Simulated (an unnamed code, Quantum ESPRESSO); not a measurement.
# ZrO2 (P4_2/nmc): modes at Γ and the response to a field, part 2 of 4

Which modes does ZrO2 (P4_2/nmc) have at the zone centre?

Quantum ESPRESSO 7.5; DFT LDA, scalar-relativistic, plane waves, GBRV ultrasoft pseudopotentials.

So far. Step 2 (A probe with smearing): A gap of 3.9 eV opens on this mesh, so the crystal is taken as an insulator; the start stands at -7.3 GPa. Step 4 (Self-consistent run for the response): The cell stands at 0.11 GPa, close enough for phonons. The relaxed cell has a = 3.558, c = 5.112 Å (conventional setting).

## (5) Zone-centre response

At q = 0 one unit cell holds all displacements; symmetry groups them into irreducible representations that are solved one by one. The response to a field gives ε∞ and the Born charges, which polar modes need.

ph.in reads:

```
phonons
 &inputph
    prefix='x',
    outdir='./tmp',
    fildyn='g.dyn',
    tr2_ph=1.0d-18,
    epsil=.true.,
 /
0.000000000000 0.000000000000 0.000000000000
```

Run with:

```console
> OMP_NUM_THREADS=1 mpirun -n 4 ph.x -nk 4 -in ph.in > ph.out
```

What it wrote:

```text
[banners, grids, parts of the stress and lines that vanish by symmetry left out]
[banner, memory and clock lines left out]
Program PHONON v.7.5

     ./tmp/x.save/

     IMPORTANT: XC functional enforced from input :
     Exchange-correlation= PZ
                           (   1   1   0   0   0   0   0)
     Any further DFT definition will be discarded
     Please, verify this is what you really want

     G-vector sticks info

     Check: negative core charge=   -0.000003

     negative rho (up, down):  1.225E-01 0.000E+00
     Reading collected, re-writing distributed wavefunctions in ./tmp/

     Number and degeneracy of irreps per q-point
       N         xq(1)         xq(2)         xq(3)   N irreps
       1   0.000000000   0.000000000   0.000000000      12
        1   1   1   2   2   2   1   1   1   2   2   2

     Calculation of q =    0.0000000   0.0000000   0.0000000

     phonons

     bravais-lattice index     =            6
     lattice parameter (alat)  =       6.7244  a.u.
     unit-cell volume          =     436.7903 (a.u.)^3
     number of atoms/cell      =            6
     number of atomic types    =            2
     kinetic-energy cut-off    =      45.0000  Ry
     charge density cut-off    =     270.0000  Ry
     convergence threshold     =      1.0E-18
     beta                      =       0.7000
     number of iterations used =            4
     Exchange-correlation= PZ
                           (   1   1   0   0   0   0   0)

     celldm(1)=    6.72444  celldm(2)=    0.00000  celldm(3)=    1.43650
     celldm(4)=    0.00000  celldm(5)=    0.00000  celldm(6)=    0.00000

     crystal axes: (cart. coord. in units of alat)
               a(1) = (  1.0000  0.0000  0.0000 )
               a(2) = (  0.0000  1.0000  0.0000 )
               a(3) = (  0.0000  0.0000  1.4365 )

     reciprocal axes: (cart. coord. in units 2 pi/alat)
               b(1) = (  1.0000  0.0000  0.0000 )
               b(2) = (  0.0000  1.0000  0.0000 )
               b(3) = (  0.0000  0.0000  0.6961 )

     Atoms inside the unit cell:

     Cartesian axes

     site n.  atom      mass           positions (alat units)
        1  Zr     91.2240   tau(    1) = (    0.00000    0.00000    0.00000  )
        2  Zr     91.2240   tau(    2) = (    0.50000    0.50000    0.71825  )
        3  O      15.9990   tau(    3) = (    0.00000    0.50000    0.29774  )
        4  O      15.9990   tau(    4) = (    0.00000    0.50000    1.01598  )
        5  O      15.9990   tau(    5) = (    0.50000    0.00000    0.42051  )
        6  O      15.9990   tau(    6) = (    0.50000    0.00000    1.13876  )

     Computing dynamical matrix for
                    q = (   0.0000000   0.0000000   0.0000000 )

     17 Sym.Ops. (with q -> -q+G )

     G cutoff =  309.2546  (  32783 G-vectors)     FFT grid: ( 36, 36, 54)
     G cutoff =  206.1698  (  17825 G-vectors)  smooth grid: ( 30, 30, 48)
     number of k points=    45
                       cart. coord. in units 2pi/alat
        k(    1) = (   0.0000000   0.0000000   0.0000000), wk =   0.0078125
        k(    2) = (   0.0000000   0.0000000   0.1740345), wk =   0.0156250
        k(    3) = (   0.0000000   0.0000000  -0.3480689), wk =   0.0078125
        [... further k-points left out ...]

     PseudoPot. # 1 for Zr read from file:
     ./pseudo/Zr.upf
     Pseudo is Ultrasoft + core correction, Zval = 12.0

     PseudoPot. # 2 for O  read from file:
     ./pseudo/O.upf
     Pseudo is Ultrasoft + core correction, Zval =  6.0

     Mode symmetry, D_4h(4/mmm) point group:

     Electric field:
     Dielectric constant
     Born effective charges as d Force / d E

     Atomic displacements:
     There are   12 irreducible representations

     Representation     1      1 modes -  To be done

     Representation     2      1 modes -  To be done

[...]
Representation    11      2 modes -  To be done

     Representation    12      2 modes -  To be done

     Alpha used in Ewald sum =   2.5000

     negative rho (up, down):  1.225E-01 0.000E+00

     Electric Fields Calculation

      iter #   1   av.it.:   7.2
      thresh= 1.000E-02 alpha_mix =  0.700 |ddv_scf|^2 =  8.454E-08

      [... iterations left out ...]
      iter #  10   av.it.:  12.2
      thresh= 1.583E-10 alpha_mix =  0.700 |ddv_scf|^2 =  2.867E-19

     End of electric fields calculation

          Dielectric constant in cartesian axis

          (       5.766159922       0.000000000       0.000000000 )
          (       0.000000000       5.766159922       0.000000000 )
          (       0.000000000       0.000000000       5.260745427 )

          Effective charges (d Force / dE) in cartesian axis without acoustic sum rule applied (asr)

           atom    1  Zr    Mean Z*:        5.52706
      Ex  (        5.74518        0.00000        0.00000 )
      Ey  (        0.00000        5.74518        0.00000 )
      Ez  (        0.00000        0.00000        5.09083 )
           atom    2  Zr    Mean Z*:        5.52706
      Ex  (        5.74518        0.00000        0.00000 )
      Ey  (        0.00000        5.74518        0.00000 )
      Ez  (        0.00000        0.00000        5.09083 )
           atom    3  O     Mean Z*:       -2.76600
      Ex  (       -2.19577        0.00000        0.00000 )
      Ey  (        0.00000       -3.55324        0.00000 )
      Ez  (        0.00000        0.00000       -2.54897 )
           atom    4  O     Mean Z*:       -2.76600
      Ex  (       -3.55324        0.00000        0.00000 )
      Ey  (        0.00000       -2.19577        0.00000 )
      Ez  (        0.00000        0.00000       -2.54897 )
           atom    5  O     Mean Z*:       -2.76600
      Ex  (       -2.19577        0.00000        0.00000 )
      Ey  (        0.00000       -3.55324        0.00000 )
      Ez  (        0.00000        0.00000       -2.54897 )
           atom    6  O     Mean Z*:       -2.76600
      Ex  (       -3.55324        0.00000        0.00000 )
      Ey  (        0.00000       -2.19577        0.00000 )
      Ez  (        0.00000        0.00000       -2.54897 )

          Effective charges Sum: Mean:       -0.00985
             -0.00766        0.00000        0.00000
              0.00000       -0.00766        0.00000
              0.00000        0.00000       -0.01423

          Effective charges (d Force / dE) in cartesian axis with asr applied:
           atom    1  Zr    Mean Z*:        5.52871
      E*x (        5.74646        0.00000        0.00000 )
      E*y (        0.00000        5.74646        0.00000 )
      E*z (        0.00000        0.00000        5.09320 )
           atom    2  Zr    Mean Z*:        5.52871
      E*x (        5.74646        0.00000        0.00000 )
      E*y (        0.00000        5.74646        0.00000 )
      E*z (        0.00000        0.00000        5.09320 )
           atom    3  O     Mean Z*:       -2.76435
[...]
atom    4  O     Mean Z*:       -2.76435
[...]
atom    5  O     Mean Z*:       -2.76435
[...]
atom    6  O     Mean Z*:       -2.76435
[...]
Representation #   1 mode #   1

     Self-consistent Calculation

[...]
[... iterations left out ...]
[...]
End of self-consistent calculation

     Convergence has been achieved

     Representation #   2 mode #   2

     Self-consistent Calculation

[...]
End of self-consistent calculation

     Convergence has been achieved

     Representation #   3 mode #   3

[...]
Convergence has been achieved

     Representation #   4 modes #   4   5

[...]
Convergence has been achieved

     Representation #   5 modes #   6   7

[...]
Convergence has been achieved

     Representation #   6 modes #   8   9

[...]
Convergence has been achieved

     Representation #   7 mode #  10

[...]
Convergence has been achieved

     Representation #   8 mode #  11

[...]
Convergence has been achieved

     Representation #   9 mode #  12

[...]
Convergence has been achieved

     Representation #  10 modes #  13  14

[...]
Convergence has been achieved

     Representation #  11 modes #  15  16

     Self-consistent Calculation

[...]
[... iterations left out ...]
[...]
End of self-consistent calculation

     Convergence has been achieved

     Representation #  12 modes #  17  18

     Self-consistent Calculation

      iter #   1   av.it.:   7.4
      thresh= 1.000E-02 alpha_mix =  0.700 |ddv_scf|^2 =  1.187E-06

      [... iterations left out ...]
      iter #   8   av.it.:  12.4
      thresh= 1.120E-10 alpha_mix =  0.700 |ddv_scf|^2 =  2.280E-20

     End of self-consistent calculation

     Convergence has been achieved

     Number of q in the star =    1
     List of q in the star:
          1   0.000000000   0.000000000   0.000000000

          Dielectric constant in cartesian axis

          (       5.766159922       0.000000000       0.000000000 )
          (       0.000000000       5.766159922       0.000000000 )
          (       0.000000000       0.000000000       5.260745427 )

          Effective charges (d Force / dE) in cartesian axis without acoustic sum rule applied (asr)

           atom    1  Zr    Mean Z*:        5.52706
      Ex  (        5.74518        0.00000        0.00000 )
      Ey  (        0.00000        5.74518        0.00000 )
      Ez  (        0.00000        0.00000        5.09083 )
           atom    2  Zr    Mean Z*:        5.52706
      Ex  (        5.74518        0.00000        0.00000 )
      Ey  (        0.00000        5.74518        0.00000 )
      Ez  (        0.00000        0.00000        5.09083 )
           atom    3  O     Mean Z*:       -2.76600
      Ex  (       -2.19577        0.00000        0.00000 )
      Ey  (        0.00000       -3.55324        0.00000 )
      Ez  (        0.00000        0.00000       -2.54897 )
           atom    4  O     Mean Z*:       -2.76600
      Ex  (       -3.55324        0.00000        0.00000 )
      Ey  (        0.00000       -2.19577        0.00000 )
      Ez  (        0.00000        0.00000       -2.54897 )
           atom    5  O     Mean Z*:       -2.76600
      Ex  (       -2.19577        0.00000        0.00000 )
      Ey  (        0.00000       -3.55324        0.00000 )
      Ez  (        0.00000        0.00000       -2.54897 )
           atom    6  O     Mean Z*:       -2.76600
      Ex  (       -3.55324        0.00000        0.00000 )
      Ey  (        0.00000       -2.19577        0.00000 )
      Ez  (        0.00000        0.00000       -2.54897 )

          Effective charges Sum: Mean:       -0.00985
             -0.00766        0.00000        0.00000
              0.00000       -0.00766        0.00000
              0.00000        0.00000       -0.01423

          Effective charges (d Force / dE) in cartesian axis with asr applied:
           atom    1  Zr    Mean Z*:        5.52871
[...]
atom    2  Zr    Mean Z*:        5.52871
[...]
atom    3  O     Mean Z*:       -2.76435
[...]
atom    4  O     Mean Z*:       -2.76435
[...]
atom    5  O     Mean Z*:       -2.76435
      E*x (       -2.19449        0.00000        0.00000 )
      E*y (        0.00000       -3.55197        0.00000 )
      E*z (        0.00000        0.00000       -2.54660 )
           atom    6  O     Mean Z*:       -2.76435
      E*x (       -3.55197        0.00000        0.00000 )
      E*y (        0.00000       -2.19449        0.00000 )
      E*z (        0.00000        0.00000       -2.54660 )

     Diagonalizing the dynamical matrix

     q = (    0.000000000   0.000000000   0.000000000 )

 **************************************************************************
     freq (    1) =      -0.274415 [THz] =      -9.153510 [cm-1]
     freq (    2) =      -0.256313 [THz] =      -8.549691 [cm-1]
     freq (    3) =      -0.256313 [THz] =      -8.549691 [cm-1]
     freq (    4) =       4.292228 [THz] =     143.173320 [cm-1]
     freq (    5) =       4.292228 [THz] =     143.173320 [cm-1]
     freq (    6) =       4.374343 [THz] =     145.912380 [cm-1]
     freq (    7) =       4.374343 [THz] =     145.912380 [cm-1]
     freq (    8) =       7.979954 [THz] =     266.182602 [cm-1]
     freq (    9) =       9.676454 [THz] =     322.771768 [cm-1]
     freq (   10) =      10.026796 [THz] =     334.457900 [cm-1]
     freq (   11) =      13.239393 [THz] =     441.618629 [cm-1]
     freq (   12) =      13.239393 [THz] =     441.618629 [cm-1]
     freq (   13) =      13.880304 [THz] =     462.997106 [cm-1]
     freq (   14) =      13.880304 [THz] =     462.997106 [cm-1]
     freq (   15) =      17.966380 [THz] =     599.293916 [cm-1]
     freq (   16) =      19.449646 [THz] =     648.770363 [cm-1]
     freq (   17) =      19.449646 [THz] =     648.770363 [cm-1]
     freq (   18) =      19.845465 [THz] =     661.973469 [cm-1]
 **************************************************************************

     Mode symmetry, D_4h(4/mmm) point group:

     freq (   1-   1) =         -9.2  [cm-1]   --> A_2u X_4' M_4'  I
     freq (   2-   3) =         -8.5  [cm-1]   --> E_u  X_5' M_5'  I
     freq (   4-   5) =        143.2  [cm-1]   --> E_g  X_5  M_5   R
     freq (   6-   7) =        145.9  [cm-1]   --> E_u  X_5' M_5'  I
     freq (   8-   8) =        266.2  [cm-1]   --> A_1g X_1  M_1   R
     freq (   9-   9) =        322.8  [cm-1]   --> B_1g X_2  M_2   R
     freq (  10-  10) =        334.5  [cm-1]   --> A_2u X_4' M_4'  I
     freq (  11-  12) =        441.6  [cm-1]   --> E_u  X_5' M_5'  I
     freq (  13-  14) =        463.0  [cm-1]   --> E_g  X_5  M_5   R
     freq (  15-  15) =        599.3  [cm-1]   --> B_1g X_2  M_2   R
     freq (  16-  17) =        648.8  [cm-1]   --> E_g  X_5  M_5   R
     freq (  18-  18) =        662.0  [cm-1]   --> B_2u X_3' M_3'
```

Read from the output:

```yaml
miss_of_the_charge_sum_rule: 0.01422 e
largest_acoustic_frequency_at_the_zone_centre_before_the_sum_rule: -9.15 cm⁻¹
highest_optical_zone_centre_mode_no_lo_to_term: 662.0 cm⁻¹
lowest_optical_zone_centre_mode: 143.2 cm⁻¹
mean_high_frequency_dielectric_constant: 5.598
largest_born_charge_in_size_third_of_the_trace: 5.527 e
```

Born charge (rows field, columns displacement), before the sum rule (e), principal values of the symmetric part by kind of site:

```
atom  atoms with these values    low  middle   high   mean
 Zr1                        2   5.09    5.75   5.75   5.53
  O3                        4  -3.55   -2.55  -2.20  -2.77
```

In full for Zr1:

```
5.75 0.00 0.00
0.00 5.75 0.00
0.00 0.00 5.09
```

High-frequency dielectric tensor:

```
5.77 0.00 0.00
0.00 5.77 0.00
0.00 0.00 5.26
```

The acoustic modes at Γ come out as far as 9.2 cm⁻¹ from zero, where they should vanish, a small numerical error; the Born charges miss their sum rule by 0.014 e, which is good.

## (6) Modes with the sum rule

A rigid shift of the crystal must cost nothing, but grids and finite bases break this; the acoustic sum rule is imposed before the matrix is diagonalised again. With Born charges the intensities follow, and the static dielectric tensor.

dynmat.in reads:

```
 &input
    fildyn='g.dyn',
    asr='crystal',
    fileig='dynmat.eig',
    lperm=.true.,
 /
```

Run with:

```console
> dynmat.x -in dynmat.in > dynmat.out
```

What it wrote:

```text
[banner, memory and clock lines left out]
Program DYNMAT v.7.5

     Reading Dynamical Matrix from file g.dyn
     ...Force constants read
     ...epsilon and Z* read
     Acoustic Sum Rule: || Z*(ASR) - Z*(orig)|| =    7.303436E-03
     Acoustic Sum Rule: ||dyn(ASR) - dyn(orig)||=    4.293187E-04
     A direction for q was not specified:TO-LO splitting will be absent

     Polarizability (A^3 units)
     multiply by 0.394857 for Clausius-Mossotti correction
        24.549077    0.000000    0.000000
         0.000000   24.549077    0.000000
         0.000000    0.000000   21.945837

     IR activities are in (D/A)^2/amu units

# mode   [cm-1]    [THz]      IR
    1     -0.00   -0.0000    0.0000
    2      0.00    0.0000    0.0000
    3      0.00    0.0000    0.0000
    4    143.17    4.2922    0.0000
    5    143.17    4.2922    0.0000
    6    146.00    4.3769   23.8739
    7    146.00    4.3769   23.8739
    8    266.18    7.9800    0.0000
    9    322.77    9.6765    0.0000
   10    334.49   10.0278   50.5285
   11    441.65   13.2402   43.1048
   12    441.65   13.2402   43.1048
   13    463.00   13.8803    0.0000
   14    463.00   13.8803    0.0000
   15    599.29   17.9664    0.0000
   16    648.77   19.4496    0.0000
   17    648.77   19.4496    0.0000
   18    661.97   19.8455    0.0000

Electronic dielectric permittivity tensor (relative, adimensional)
         5.766160    0.000000    0.000000
         0.000000    5.766160    0.000000
         0.000000    0.000000    5.260745

 ... with zone-center polar mode contributions
        49.954373   -0.000000   -0.000000
        -0.000000   49.954373    0.000000
        -0.000000    0.000000   20.142038

   6) =       4.376949 [THz] =     145.999292 [cm-1]
[end of the log left out, with the tail of the file of modes that dynmat.x writes under the same name]
```

Read from the output:

```yaml
mean_static_dielectric_constant: 40.02
```

Unit eigenvectors of the mass-weighted matrix after the sum rule; no LO-TO term. The modes at Γ (shares of kinetic energy by element, %):

```
mode  frequency (cm⁻¹)  Zr %  O %
   1               0.0    74   26
   2               0.0    74   26
   3               0.0    74   26
   4             143.2    98    2
   5             143.2    98    2
   6             146.0    14   86
   7             146.0    14   86
   8             266.2     0  100
   9             322.8    93    7
  10             334.5    26   74
  11             441.6    12   88
  12             441.6    12   88
  13             463.0     1   99
  14             463.0     1   99
  15             599.3     7   93
  16             648.8     2   98
  17             648.8     2   98
  18             662.0     0  100
```

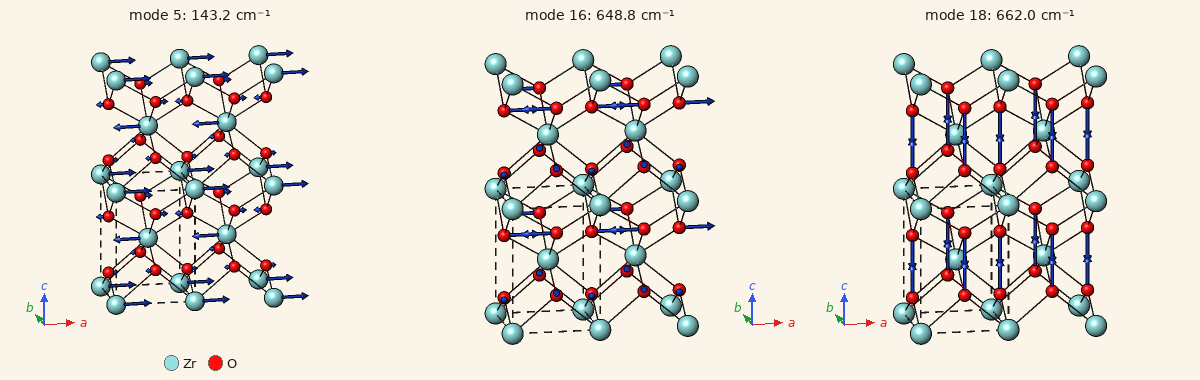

Displacement patterns of modes 5, 16 and 18 at Γ; arrows are exaggerated. 2×1×2 cells are drawn. Some periodic images of atoms are drawn too.

Degenerate modes summed, no LO-TO term. Lines of the infrared spectrum (strongest = 100):

```
position (cm⁻¹)  lines merged  IR intensity, relative
            143             2                     0.0
            146             2                      55
            266             1                     0.0
            323             1                     0.0
            334             1                      59
            442             2                     100
            463             2                     0.0
            599             1                     0.0
            649             2                     0.0
            662             1                     0.0
```

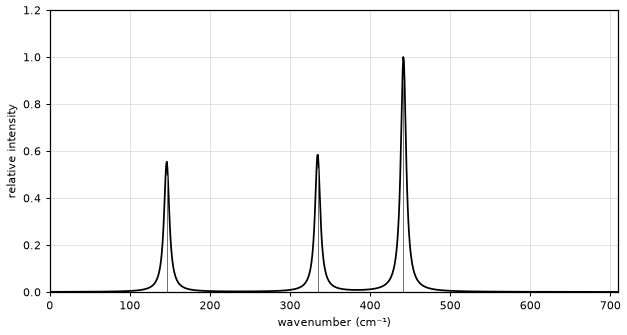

The infrared spectrum, broadened with Lorentzians of width 8 cm⁻¹; bars mark the lines.

Static dielectric tensor (ions relaxed, fixed cell):

```
49.95  0.00  0.00
 0.00 49.95  0.00
 0.00  0.00 20.14
```

The rule moves no optical mode by more than 0.1 cm⁻¹.

(Part 2 of 4 ends here.)

[Host names and launcher messages were left out of these logs when they were recorded.]

[Logs are printed without paths, hosts, clocks, repeated set-up lines and the standing remarks that a program may print on its own settings, such as how far it seeks lower states.]

[Hosts, paths, dates, database ids (printed as entryN), source tags and the programs' standing remarks are cut or masked in the printed files.]
